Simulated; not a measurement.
# MoPt3: one candidate structure, part 2 of 3

Where does MoPt3 go from the start given, structure listed in a database for this formula (Pmm2, No. 25)?

DFT r2SCAN, scalar-relativistic, plane waves, PAW. The steps go on from the part before.

### Step 3. A loose first relaxation

Contents of input.yaml:

```yaml
crystal:
  lattice:
    - [2.792869, 0.0, 0.0]
    - [0.0, 4.564683, 0.0]
    - [0.0, 0.0, 4.897808]
  atoms:
    - { symbol: Mo, position: [0.0, 0.0, 0.158463] }
    - { symbol: Pt, position: [0.5, 0.5, 0.337975] }
    - { symbol: Pt, position: [0.5, 0.0, 0.656466] }
    - { symbol: Pt, position: [0.0, 0.5, 0.847096] }
basis:
  ecutwfc: 500
kpoints:
  mp_grid: { grid: [6, 4, 4] }
hamiltonian:
  xc: r2scan
scf:
  occupations: { method: gaussian, width: 0.1 }
  lower_state_search: "off"
output:
  forces: true
  stress: true
  eigenvalues: true
relax:
  adjacent_minimum: "off"
  f_tol: 0.04
  max_steps: 70
  cell: { stress_tol: 0.4 }
```

Launch:

```console
$ dft run input.yaml --threads 4 --pin off --max-ram 10240MiB --backend cpu --events-out ev --progress --plain --runs-dir out
```

What it wrote:

```text
Warning: RAYON_NUM_THREADS=4 ignored (pool sized by the plan → 4); use --threads N
Engine: dft, x86_64-unknown-linux-gnu
Pseudopotentials: kind: paw
Pseudopotential: Mo, paw, valence charge 14, recommended cutoff 500 eV (meta_gga), Mo.paw
Pseudopotential: Pt, paw, valence charge 18, recommended cutoff 500 eV (meta_gga), Pt.paw
Functional definition: r2SCAN
  parameter k0 = 0.174
  parameter k1 = 0.065
  parameter a1 = 4.9479
  exchange = r2scan_x(k0 = k0, k1 = k1, a1 = a1)
  correlation = r2scan_c
Crystal: 4 atoms, lattice volume = 62.440 Å³
Basis set: ecut = 500 eV, 1587 PW (Γ), exchange–correlation on 96×144×144 points (64 copies of the dense FFT grid, shifted against one another)
Bands: 41, of which v1, the nominal top of the filled ones, is band 34 counted from 1 (33 counted from 0)
Symmetry: 4 space group operations
Space group: Pmm2 (ITA 25), of the structure as read, at distance tolerance 4.0e-5 Å
k-points: 36 of 96 (time reversal used)
Non-local potential: Mo, projectors of the file, l = 0: 3, l = 1: 2, l = 2: 2, l = 3: 1
Non-local potential: Pt, projectors of the file, l = 0: 3, l = 1: 2, l = 2: 2, l = 3: 1
PAW form: soft (Blöchl's): semilocal exchange-correlation on the pseudo side does not see the compensation charge
PAW frozen core: Mo, regenerated for the run's functional (the file was generated under x = pbe(κ = 0.804, μ = 0.2195149727645171), c = pbe(β = 0.06672455060314922))
PAW frozen core: Pt, regenerated for the run's functional (the file was generated under x = pbe(κ = 0.804, μ = 0.2195149727645171), c = pbe(β = 0.06672455060314922))
PAW one-centre angular grid: Mo, 590 points (default); XC on 160 Gauss nodes
PAW one-centre angular grid: Pt, 590 points (default); XC on 160 Gauss nodes
Initial density: superposition of atomic densities (neutral atoms: chi_scale 0, normalization atom), corrected by the library's trained network
Initial wavefunctions: pseudopotential atomic-orbital guess
Functional: x = r2scan, c = r2scan; τ floored in thin density (d = 2e-4 eV/Å³)
SCF iter   1: F=-42577.781120 eV  HF=-42578.795408 eV  |F-HF|=1.01e0  |Δ(HF+E_count)|=         —  Δρ=2.91e-2  dr2=1.16e0  dr2_τ=1.18e-1  ethr=1.77e-3  ⟨swp⟩=5.9  Hψ=5428  notcnv=0
preconditioner: auto → Kerker (q_TF=auto, 2.767 Å⁻¹)  [metal: Δε(μ)=0.035 eV  Ē_g=7.104 eV  σ=0.100 eV  W_gap=0.19  n_scr=22 (ndim 8)  ℏωp=28.2 eV  f_vac=0.000  D(μ)=3.69/eV (n_scr^D=38)]
SCF iter   2: F=-42578.645549 eV  HF=-42578.720314 eV  |F-HF|=7.48e-2  |Δ(HF+E_count)|=   7.51e-2  Δρ=1.06e-2  dr2=1.06e-1  dr2_τ=8.15e-2  ethr=1.70e-3  ⟨swp⟩=2.0  Hψ=2095  notcnv=0  defer=50
SCF iter   3: F=-42578.726703 eV  HF=-42578.723690 eV  |F-HF|=3.01e-3  |Δ(HF+E_count)|=   3.38e-3  Δρ=4.45e-3  dr2=4.89e-3  dr2_τ=3.70e-4  ethr=1.56e-4  ⟨swp⟩=1.6  Hψ=1615  notcnv=0  defer=50
SCF iter   4: F=-42578.727320 eV  HF=-42578.727519 eV  |F-HF|=1.99e-4  |Δ(HF+E_count)|=   3.83e-3  Δρ=6.92e-4  dr2=3.85e-4  dr2_τ=7.98e-5  ethr=7.19e-6  ⟨swp⟩=2.0  Hψ=2309  notcnv=0  defer=50
SCF iter   5: F=-42578.727573 eV  HF=-42578.727581 eV  |F-HF|=7.85e-6  |Δ(HF+E_count)|=   6.17e-5  Δρ=2.95e-4  dr2=6.37e-5  dr2_τ=1.24e-5  ethr=5.67e-7  ⟨swp⟩=2.3  Hψ=2201  notcnv=0  defer=50
SCF iter   6: F=-42578.727619 eV  HF=-42578.727624 eV  |F-HF|=5.32e-6  |Δ(HF+E_count)|=   4.37e-5  Δρ=1.42e-4  dr2=2.05e-5  dr2_τ=2.92e-6  ethr=9.37e-8  ⟨swp⟩=2.0  Hψ=2060  notcnv=0  defer=50
SCF iter   7: F=-42578.727631 eV  HF=-42578.727630 eV  |F-HF|=7.94e-7  |Δ(HF+E_count)|=   6.08e-6  Δρ=4.78e-5  dr2=1.71e-6  dr2_τ=9.04e-8  ethr=3.02e-8  ⟨swp⟩=2.0  Hψ=2041  notcnv=0  defer=50
SCF iter   8: F=-42578.727632 eV  HF=-42578.727632 eV  |F-HF|=1.23e-7  |Δ(HF+E_count)|=   1.59e-6  Δρ=1.92e-5  dr2=3.35e-7  dr2_τ=5.41e-8  ethr=2.52e-9  ⟨swp⟩=2.0  Hψ=2075  notcnv=0  defer=50
SCF iter   9: F=-42578.727632 eV  HF=-42578.727632 eV  |F-HF|=2.58e-8  |Δ(HF+E_count)|=   9.22e-8  Δρ=8.42e-6  dr2=6.98e-8  dr2_τ=9.82e-9  ethr=1.47e-10  ⟨swp⟩=8.9  Hψ=5351  notcnv=0
SCF 1 converged in 9 iterations: F = -42578.727632 eV  dr2 = 6.98e-8
relax step   1: F+E_penalty+E_count = -42578.72763199 eV  Δ(F+E_penalty+E_count) = +0.000e0 eV  max|allowed force component| = 2.648e-1 eV/Å  Δτ_max = 0.0000 Å  P = -6.800 GPa  Ω = 62.440 Å³  (9 SCF iters, dr2 threshold 1.00e-7 eV, accepted)
Crystal: 4 atoms, lattice volume = 57.283 Å³
Basis set: ecut = 500 eV, 1429 PW (Γ), exchange–correlation on 96×144×144 points (64 copies of the dense FFT grid, shifted against one another)
Initial density: handed on by an earlier stage of this run
Initial wavefunctions: those handed on with the density
iter 1 solved again at ethr=5.70e-4 eV; its pass at ethr=3.10e-3 eV (dr2=3.88e-1 eV) is discarded
SCF iter   1: F=-42578.216590 eV  HF=-42577.706496 eV  |F-HF|=5.10e-1  |Δ(HF+E_count)|=         —  Δρ=1.76e-2  dr2=3.90e-1  dr2_τ=1.65e0  ethr=5.70e-4  ⟨swp⟩=1.0  Hψ=6790  notcnv=0
preconditioner: auto → Kerker (q_TF=auto, 2.807 Å⁻¹)  [metal: Δε(μ)=0.059 eV  Ē_g=7.732 eV  σ=0.100 eV  W_gap=0.32  n_scr=20 (ndim 8)  ℏωp=29.4 eV  f_vac=0.000  D(μ)=2.68/eV (n_scr^D=22)]
SCF iter   2: F=-42578.534181 eV  HF=-42578.546948 eV  |F-HF|=1.28e-2  |Δ(HF+E_count)|=   8.40e-1  Δρ=7.41e-3  dr2=2.94e-2  dr2_τ=2.45e-2  ethr=5.70e-4  ⟨swp⟩=2.0  Hψ=2461  notcnv=0
SCF iter   3: F=-42578.547996 eV  HF=-42578.549453 eV  |F-HF|=1.46e-3  |Δ(HF+E_count)|=   2.50e-3  Δρ=3.88e-3  dr2=6.72e-3  dr2_τ=5.25e-4  ethr=4.32e-5  ⟨swp⟩=1.1  Hψ=1801  notcnv=0
SCF iter   4: F=-42578.549454 eV  HF=-42578.550265 eV  |F-HF|=8.11e-4  |Δ(HF+E_count)|=   8.12e-4  Δρ=9.27e-4  dr2=1.04e-3  dr2_τ=8.35e-5  ethr=9.88e-6  ⟨swp⟩=2.0  Hψ=2340  notcnv=0
SCF iter   5: F=-42578.550143 eV  HF=-42578.550195 eV  |F-HF|=5.15e-5  |Δ(HF+E_count)|=   7.01e-5  Δρ=2.99e-4  dr2=8.59e-5  dr2_τ=6.64e-6  ethr=1.53e-6  ⟨swp⟩=1.0  Hψ=1591  notcnv=0
SCF iter   6: F=-42578.550189 eV  HF=-42578.550193 eV  |F-HF|=3.26e-6  |Δ(HF+E_count)|=   2.19e-6  Δρ=9.77e-5  dr2=6.86e-6  dr2_τ=1.27e-6  ethr=1.26e-7  ⟨swp⟩=2.1  Hψ=2009  notcnv=0
SCF iter   7: F=-42578.550193 eV  HF=-42578.550193 eV  |F-HF|=4.65e-7  |Δ(HF+E_count)|=   5.74e-7  Δρ=4.56e-5  dr2=1.50e-6  dr2_τ=2.54e-7  ethr=1.01e-8  ⟨swp⟩=2.0  Hψ=2022  notcnv=0
SCF iter   8: F=-42578.550194 eV  HF=-42578.550194 eV  |F-HF|=2.70e-8  |Δ(HF+E_count)|=   3.43e-7  Δρ=1.68e-5  dr2=1.58e-7  dr2_τ=1.22e-8  ethr=5.88e-10  ⟨swp⟩=6.8  Hψ=5346  notcnv=0
SCF 2 converged in 8 iterations: F = -42578.550194 eV  dr2 = 1.58e-7
relax step   2: F+E_penalty+E_count = -42578.55019366 eV  Δ(F+E_penalty+E_count) = +1.774e-1 eV  max|allowed force component| = 5.292e-1 eV/Å  Δτ_max = 0.0500 Å  P = +20.350 GPa  Ω = 57.283 Å³  energy of the carried Pulay correction = +2.705e-3 eV  (8 SCF iters, dr2 threshold 4.00e-7 eV, rejected (line search))
Crystal: 4 atoms, lattice volume = 61.053 Å³
Basis set: ecut = 500 eV, 1539 PW (Γ), exchange–correlation on 96×144×144 points (64 copies of the dense FFT grid, shifted against one another)
iter 1 solved again at ethr=4.47e-4 eV; its pass at ethr=3.10e-3 eV (dr2=3.04e-1 eV) is discarded
SCF iter   1: F=-42578.497664 eV  HF=-42578.132293 eV  |F-HF|=3.65e-1  |Δ(HF+E_count)|=         —  Δρ=1.54e-2  dr2=3.04e-1  dr2_τ=8.03e-1  ethr=4.47e-4  ⟨swp⟩=1.0  Hψ=6665  notcnv=0
preconditioner: auto → Kerker (q_TF=auto, 2.778 Å⁻¹)  [metal: Δε(μ)=0.082 eV  Ē_g=7.169 eV  σ=0.100 eV  W_gap=0.38  n_scr=22 (ndim 8)  ℏωp=28.5 eV  f_vac=0.000  D(μ)=2.77/eV (n_scr^D=22)]
SCF iter   2: F=-42578.735638 eV  HF=-42578.774370 eV  |F-HF|=3.87e-2  |Δ(HF+E_count)|=   6.42e-1  Δρ=8.36e-3  dr2=5.33e-2  dr2_τ=2.68e-2  ethr=4.47e-4  ⟨swp⟩=2.0  Hψ=2511  notcnv=0
SCF iter   3: F=-42578.768688 eV  HF=-42578.771660 eV  |F-HF|=2.97e-3  |Δ(HF+E_count)|=   2.71e-3  Δρ=3.67e-3  dr2=7.08e-3  dr2_τ=5.90e-4  ethr=7.84e-5  ⟨swp⟩=1.0  Hψ=1844  notcnv=0
SCF iter   4: F=-42578.770298 eV  HF=-42578.771347 eV  |F-HF|=1.05e-3  |Δ(HF+E_count)|=   3.13e-4  Δρ=1.15e-3  dr2=1.66e-3  dr2_τ=2.58e-4  ethr=1.04e-5  ⟨swp⟩=2.0  Hψ=2229  notcnv=0
SCF iter   5: F=-42578.770979 eV  HF=-42578.771411 eV  |F-HF|=4.32e-4  |Δ(HF+E_count)|=   6.40e-5  Δρ=7.58e-4  dr2=5.72e-4  dr2_τ=3.80e-5  ethr=2.44e-6  ⟨swp⟩=1.0  Hψ=1602  notcnv=0
SCF iter   6: F=-42578.771268 eV  HF=-42578.771361 eV  |F-HF|=9.26e-5  |Δ(HF+E_count)|=   5.08e-5  Δρ=3.63e-4  dr2=1.16e-4  dr2_τ=1.31e-5  ethr=8.41e-7  ⟨swp⟩=2.2  Hψ=2427  notcnv=0
SCF iter   7: F=-42578.771341 eV  HF=-42578.771348 eV  |F-HF|=6.73e-6  |Δ(HF+E_count)|=   1.28e-5  Δρ=1.43e-4  dr2=1.26e-5  dr2_τ=8.32e-7  ethr=1.71e-7  ⟨swp⟩=1.5  Hψ=1773  notcnv=0
SCF iter   8: F=-42578.771332 eV  HF=-42578.771333 eV  |F-HF|=3.05e-7  |Δ(HF+E_count)|=   1.50e-5  Δρ=3.67e-5  dr2=8.40e-7  dr2_τ=8.61e-8  ethr=1.86e-8  ⟨swp⟩=2.0  Hψ=2181  notcnv=0
SCF iter   9: F=-42578.771349 eV  HF=-42578.771349 eV  |F-HF|=6.31e-8  |Δ(HF+E_count)|=   1.64e-5  Δρ=1.13e-5  dr2=1.09e-7  dr2_τ=1.46e-8  ethr=1.24e-9  ⟨swp⟩=2.0  Hψ=2068  notcnv=0
SCF iter  10: F=-42578.771349 eV  HF=-42578.771349 eV  |F-HF|=5.16e-9  |Δ(HF+E_count)|=   3.70e-9  Δρ=4.24e-6  dr2=1.50e-8  dr2_τ=2.09e-9  ethr=1.61e-10  ⟨swp⟩=2.0  Hψ=1988  notcnv=0
SCF iter  11: F=-42578.771349 eV  HF=-42578.771349 eV  |F-HF|=2.11e-9  |Δ(HF+E_count)|=   4.04e-9  Δρ=1.76e-6  dr2=3.29e-9  dr2_τ=3.02e-10  ethr=3.76e-12  ⟨swp⟩=7.8  Hψ=5725  notcnv=0
SCF iter  12: F=-42578.771349 eV  HF=-42578.771349 eV  |F-HF|=1.82e-10  |Δ(HF+E_count)|=  2.26e-10  Δρ=6.19e-7  dr2=3.97e-10  dr2_τ=7.12e-11  ethr=3.76e-12  ⟨swp⟩=4.0  Hψ=4557  notcnv=0
SCF 3 converged in 12 iterations: F = -42578.771349 eV  dr2 = 3.97e-10
relax step   3: F+E_penalty+E_count = -42578.77134909 eV  Δ(F+E_penalty+E_count) = -4.372e-2 eV  max|allowed force component| = 7.604e-2 eV/Å  Δτ_max = 0.0198 Å  P = -0.842 GPa  Ω = 61.053 Å³  energy of the carried Pulay correction = +7.055e-4 eV  (12 SCF iters, accepted)
Crystal: 4 atoms, lattice volume = 60.846 Å³
Basis set: ecut = 500 eV, 1535 PW (Γ), exchange–correlation on 96×144×144 points (64 copies of the dense FFT grid, shifted against one another)
iter 1 solved again at ethr=1.34e-6 eV; its pass at ethr=3.10e-3 eV (dr2=9.14e-4 eV) is discarded
SCF iter   1: F=-42578.771646 eV  HF=-42578.766159 eV  |F-HF|=5.49e-3  |Δ(HF+E_count)|=         —  Δρ=1.04e-3  dr2=8.84e-4  dr2_τ=1.19e-2  ethr=1.34e-6  ⟨swp⟩=2.1  Hψ=6353  notcnv=0
preconditioner: auto → Kerker (q_TF=auto, 2.779 Å⁻¹)  [metal: Δε(μ)=0.012 eV  Ē_g=7.183 eV  σ=0.100 eV  W_gap=0.07  n_scr=22 (ndim 8)  ℏωp=28.6 eV  f_vac=0.000  D(μ)=2.21/eV (n_scr^D=10)]
SCF iter   2: F=-42578.772470 eV  HF=-42578.772549 eV  |F-HF|=7.90e-5  |Δ(HF+E_count)|=   6.39e-3  Δρ=6.25e-4  dr2=1.93e-4  dr2_τ=6.71e-5  ethr=1.30e-6  ⟨swp⟩=2.0  Hψ=2792  notcnv=0
SCF iter   3: F=-42578.772557 eV  HF=-42578.772562 eV  |F-HF|=5.48e-6  |Δ(HF+E_count)|=   1.27e-5  Δρ=3.88e-4  dr2=5.74e-5  dr2_τ=5.17e-6  ethr=2.83e-7  ⟨swp⟩=1.0  Hψ=1476  notcnv=0
SCF iter   4: F=-42578.772568 eV  HF=-42578.772570 eV  |F-HF|=1.75e-6  |Δ(HF+E_count)|=   7.82e-6  Δρ=1.36e-4  dr2=9.19e-6  dr2_τ=1.70e-6  ethr=8.44e-8  ⟨swp⟩=2.6  Hψ=2418  notcnv=0
SCF iter   5: F=-42578.772571 eV  HF=-42578.772571 eV  |F-HF|=3.27e-7  |Δ(HF+E_count)|=   1.45e-6  Δρ=3.85e-5  dr2=7.35e-7  dr2_τ=9.08e-8  ethr=1.35e-8  ⟨swp⟩=2.0  Hψ=2182  notcnv=0
SCF iter   6: F=-42578.772571 eV  HF=-42578.772571 eV  |F-HF|=8.49e-8  |Δ(HF+E_count)|=   7.21e-9  Δρ=1.41e-5  dr2=1.56e-7  dr2_τ=2.66e-8  ethr=5.88e-10  ⟨swp⟩=4.4  Hψ=4968  notcnv=0
SCF 4 converged in 6 iterations: F = -42578.772571 eV  dr2 = 1.56e-7
relax step   4: F+E_penalty+E_count = -42578.77257133 eV  Δ(F+E_penalty+E_count) = -1.222e-3 eV  max|allowed force component| = 1.365e-2 eV/Å  Δτ_max = 0.0062 Å  P = +0.132 GPa  Ω = 60.846 Å³  energy of the carried Pulay correction = +8.118e-4 eV  (6 SCF iters, dr2 threshold 4.00e-7 eV, accepted)
Initial wavefunctions: pseudopotential atomic-orbital guess (no wavefunctions were taken with the density)
iter 1 solved again at ethr=6.66e-8 eV; its pass at ethr=3.10e-3 eV (dr2=4.53e-5 eV) is discarded
SCF iter   1: F=-42578.771806 eV  HF=-42578.771806 eV  |F-HF|=6.06e-7  |Δ(HF+E_count)|=         —  Δρ=7.97e-5  dr2=5.88e-7  dr2_τ=5.30e-6  ethr=6.66e-8  ⟨swp⟩=3.8  Hψ=9266  notcnv=0
preconditioner: auto → Kerker (q_TF=auto, 2.779 Å⁻¹)  [metal: Δε(μ)=0.013 eV  Ē_g=7.183 eV  σ=0.100 eV  W_gap=0.08  n_scr=22 (ndim 8)  ℏωp=28.6 eV  f_vac=0.000  D(μ)=2.21/eV (n_scr^D=10)]
SCF iter   2: F=-42578.771814 eV  HF=-42578.771814 eV  |F-HF|=1.53e-7  |Δ(HF+E_count)|=   8.20e-6  Δρ=4.19e-5  dr2=1.53e-7  dr2_τ=1.54e-7  ethr=8.65e-10  ⟨swp⟩=2.4  Hψ=2461  notcnv=0
SCF iter   3: F=-42578.771814 eV  HF=-42578.771814 eV  |F-HF|=9.91e-9  |Δ(HF+E_count)|=   1.70e-7  Δρ=6.97e-6  dr2=2.33e-8  dr2_τ=8.89e-9  ethr=2.25e-10  ⟨swp⟩=2.1  Hψ=2189  notcnv=0
SCF iter   4: F=-42578.771814 eV  HF=-42578.771814 eV  |F-HF|=5.75e-10  |Δ(HF+E_count)|=   4.19e-9  Δρ=1.49e-6  dr2=1.62e-9  dr2_τ=1.00e-10  ethr=3.76e-12  ⟨swp⟩=2.7  Hψ=5585  notcnv=0
SCF 5 converged in 4 iterations: F = -42578.771814 eV  dr2 = 1.62e-9
relax step   5: F+E_penalty+E_count = -42578.77181401 eV  Δ(F+E_penalty+E_count) = +7.573e-4 eV  max|allowed force component| = 1.357e-2 eV/Å  Δτ_max = 0.0000 Å  P = +0.123 GPa  Ω = 60.846 Å³  stress off target by 2.01e-1 GPa  SCF on the basis re-selected at this cell (its energy is not comparable with the rows above)  (4 SCF iters)
basis re-selected at this cell: Δ(F+E_penalty+E_count) = +7.573e-4 eV, ΔP = -0.009 GPa vs the last step (what re-selecting the basis moved, of the pressure what is left beyond the Pulay correction that the steps carried, after the strain that the cell walked since its last selection, with what the two solves' SCF thresholds leave and, on support functions, any second-order correction that the steps lacked; it is no measure of the basis error at this ecutwfc). This SCF's stress stands 2.01e-1 GPa from its target on what of the cell is left free (relax.cell.stress_tol is 4.00e-1 GPa) and its largest allowed force component is 1.36e-2 eV/Å (relax.f_tol is 4.00e-2 eV/Å): within both
SCF converged after 4 iterations
Free energy (F): -42578.771814 eV
Harris-Foulkes:  -42578.771814 eV  (|F-HF|=5.75e-10)
Internal energy: -42578.760745 eV  (E = F + TS)
E sigma→0 (E₀):  -42578.766279 eV
Entropy (-TS):   -0.011069 eV (-2.767 meV/atom)
Fermi energy:    22.899429 eV
--- Per-component energies (eV) ---
  E_band       = -519.777265
  E_kinetic    = 2354.275430
  E_local      = -5300.824663  (includes V_loc(G=0)·N_el)
  E_nonlocal   = 745.627404
  E_hartree    = 1953.892969
  E_xc         = -930.481537
  E_vxc        = -1271.553258  (∫ρ·V_xc dr)
  E_paw        = -31656.162295  (= ΣΔE_a)
  E_vpaw       = -1037.089612  (= ΣTr[D̂ρ^β])
  E_aug_tail   = 0.000466  (compensation charges beyond the density's cutoff)
  E_vtau       = 82.000612  (kinetic-family band-sum trace: ∫τ·v_τ [+ j·A + Jᵃ·Aᵃ] dr)
  E_ewald      = -9744.172833
  E_core_change = -0.915687  (= ΣΔE_core)
  E_smearing   = -0.011069  (= −TS)
  E_closure    = 0.000000  (closes the sum)
  Σ components = -42578.771814   (vs F -42578.771814, Δ=0.00e0)
--- Forces (eV/Å), atoms counted from 1 ---
  atom   1  Mo     0.00000000    -0.00000000    -0.01252770
  atom   2  Pt     0.00000000     0.00000000    -0.00421011
  atom   3  Pt     0.00000000     0.00000000     0.01355581
  atom   4  Pt     0.00000000     0.00000000     0.00313619
  max |Σ_I F_I| component: 4.58e-5 eV/Å
--- Stress (GPa, compression-positive) ---
        0.073933      -0.000000       0.000000
       -0.000000       0.094039       0.000000
        0.000000       0.000000       0.200971
  P = ⅓ Tr σ = 0.1230 GPa (1.230 kbar)
--- Band table (eV; the first three rows and the last of 36) ---
  k-point 0: bands = ["-78.0871", "-77.9184", "-77.8668", "-40.6712", "-31.8325", "-31.7970", "-31.6272", "-31.6227", "-31.5118", "-31.3992", "-31.3854", "-31.3615", "-31.2692", "-14.0633", "-13.9832", "-13.4153", "12.6488", "15.3916", "15.8001", "16.4677", "16.7329", "18.6791", "18.9148", "18.9750", "19.1365", "19.2240", "19.3071", "20.0413", "20.2393", "20.3030", "20.6738", "20.6841", "22.2807", "22.6436", "22.6671", "23.7894", "25.0500", "25.2715", "25.6364", "27.3334", "29.6830"]
  k-point 1: bands = ["-78.0868", "-77.9185", "-77.8670", "-40.6718", "-31.8268", "-31.7562", "-31.6358", "-31.6173", "-31.5073", "-31.4448", "-31.3877", "-31.3586", "-31.2716", "-14.0635", "-13.9928", "-13.4160", "13.1965", "15.6642", "15.9487", "16.4732", "17.0959", "18.1722", "18.8247", "18.9845", "19.0810", "19.2814", "19.6166", "19.7527", "19.9090", "20.3218", "20.4061", "20.5039", "21.3366", "22.0189", "22.3845", "23.4494", "24.6322", "25.0684", "26.0030", "28.7999", "30.6761"]
  k-point 2: bands = ["-78.0865", "-77.9187", "-77.8671", "-40.6724", "-31.8207", "-31.7026", "-31.6448", "-31.6011", "-31.5140", "-31.5025", "-31.3902", "-31.3557", "-31.2740", "-14.0638", "-14.0024", "-13.4166", "14.2859", "15.0024", "16.3548", "16.7781", "17.8312", "17.8997", "18.2987", "18.3994", "18.6414", "19.3713", "19.5238", "19.7863", "20.0594", "20.4779", "20.5914", "20.6950", "20.8048", "20.9246", "22.1296", "22.4702", "23.9579", "25.0868", "28.3496", "28.7511", "29.3904"]
  k-point 35: bands = ["-78.0718", "-77.9025", "-77.8550", "-40.5598", "-31.8329", "-31.7872", "-31.7785", "-31.7236", "-31.5595", "-31.5074", "-31.4832", "-31.4509", "-31.3962", "-14.3398", "-13.9646", "-13.8771", "15.6191", "15.7418", "15.7594", "16.0657", "17.1295", "17.2084", "17.4396", "17.5483", "20.0843", "20.1822", "20.8242", "21.1271", "21.6908", "21.7958", "22.5407", "22.7665", "23.0329", "23.1690", "23.7646", "25.0768", "25.0884", "25.2855", "25.8045", "26.3816", "29.7317"]
--- Relaxed structure (4 steps of the walk, 3 accepted, 1 SCFs on fresh bases) ---
  F+E_penalty+E_count = -42578.77181401 eV   max|allowed force component| = 1.357e-2 eV/Å   (the final SCF, on the basis selected at the relaxed cell)
  cell:  # Å, volume = 60.8461 Å³
    - [2.7488768240260306, 3.5792938130867615e-18, 3.2539782420746006e-33]
    - [5.85002075664928e-18, 4.531199489267417, 5.761516476771782e-33]
    - [5.706447622806124e-33, 6.181984924706634e-33, 4.884995606513023]
  atoms:
    - { symbol: Mo, position: [3.2755446946632193e-34, 2.224967471148504e-34, 0.15315510251329598] }
    - { symbol: Pt, position: [0.5, 0.5, 0.34277779802045766] }
    - { symbol: Pt, position: [0.5, 3.588159044236117e-34, 0.6545690281780664] }
    - { symbol: Pt, position: [-4.153388421500763e-34, 0.5, 0.8494980712881797] }
```

Wall time 13 s (4 threads of Intel Xeon 6975P-C (Granite Rapids), shared host); peak memory 0.57 GiB.

Relaxation path:

```csv
step,energy from step 1 (eV/cell),largest force component (eV/Å),pressure (GPa),volume (Å³)
1,0.0000,0.2648,-6.80,62.44
2,0.1774,0.5292,20.35,57.28
3,-0.0437,0.0760,-0.84,61.05
4,-0.0449,0.0137,0.13,60.85
5,-0.0442,0.0136,0.12,60.85
```

Step 1 is the start. Step 5 repeats the geometry before it on a plane-wave basis chosen anew for that cell, so its energy need not be comparable with the rows above. Step 2 was tried and not accepted.

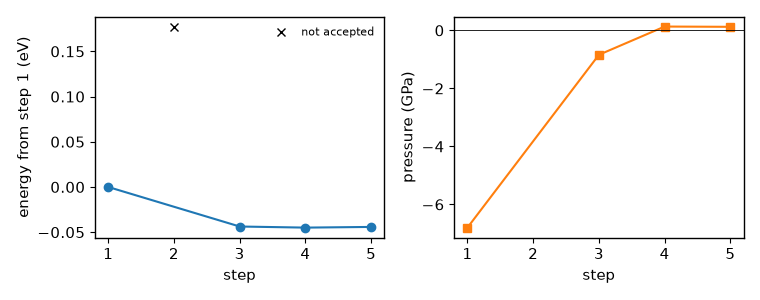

Energy and pressure along the relaxation.

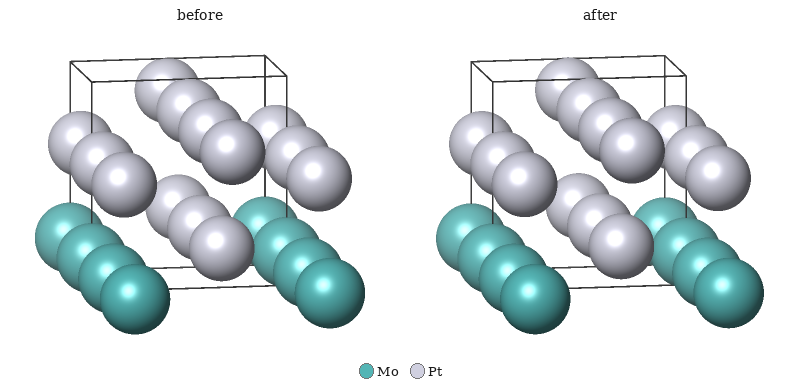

Before and after, at one scale. The change is too small to see at this scale.

|  | before | after | change |
| --- | --- | --- | --- |
| a (Å) | 2.793 | 2.749 | -1.6 % |
| b (Å) | 4.565 | 4.531 | -0.7 % |
| c (Å) | 4.898 | 4.885 | -0.3 % |
| volume (Å³/atom) | 15.61 | 15.21 | -2.6 % |
| shortest distance (Å) | 2.745 | 2.708 | -1.3 % |
| space group (0.01 Å) | Pmm2 | Pmm2 | same |

Forces and stress were held to the start's 4 operations: a distortion of lower symmetry was not tested.

[end of part 2 of 3]
